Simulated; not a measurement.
# Band structure of TiO₂ by PBEsol, PBE and r²SCAN

Anatase (TiO₂) in the tetragonal space group I4₁/amd; a = 3.784 Å and c = 9.515 Å. The same cell and path were run with PBEsol, PBE and r²SCAN. Each set has its zero at its own valence-band top.

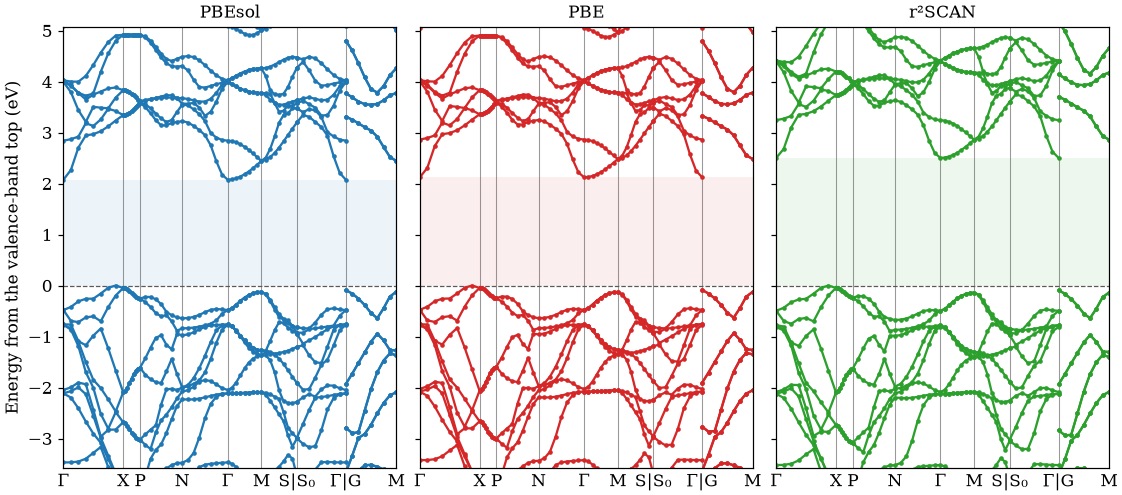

| functional | gap on the path (eV) | smallest vertical gap (eV) | valence top | conduction bottom |
| --- | --- | --- | --- | --- |
| PBEsol | 2.07 | 2.42 | between X and Γ (about 13 % of the way from X) | Γ |
| PBE | 2.12 | 2.46 | between X and Γ (about 13 % of the way from X) | Γ |
| r²SCAN | 2.50 | 2.86 | between X and Γ (about 13 % of the way from X) | Γ |

r²SCAN gives the widest gap on this path, 2.50 eV, and PBEsol the narrowest, 2.07 eV: 0.43 eV apart. Both band edges stay at the same points.

Unless a measurement is named, the values are calculated.

What the underlying runs cost (TiO2, 6 atoms, k-mesh 10×10×10), all on 4 threads of Arm Neoverse V2, shared host:

| run | level | cutoff | dense mesh | wall time |
| --- | --- | --- | --- | --- |
| relaxation of atoms | PBEsol | 420 eV | – | 8.1 s |
| SCF, dense-mesh levels and bands, from a saved state | PBEsol | 420 eV | 16×16×16 | 10 s |
| SCF | r2SCAN | 500 eV | – | 9.9 s |
| SCF, dense-mesh levels and bands, from a saved state | r2SCAN | 500 eV | 16×16×16 | 21 s |
| SCF | PBE | 420 eV | – | 3.6 s |
| SCF, dense-mesh levels and bands, from a saved state | PBE | 420 eV | 16×16×16 | 9.9 s |
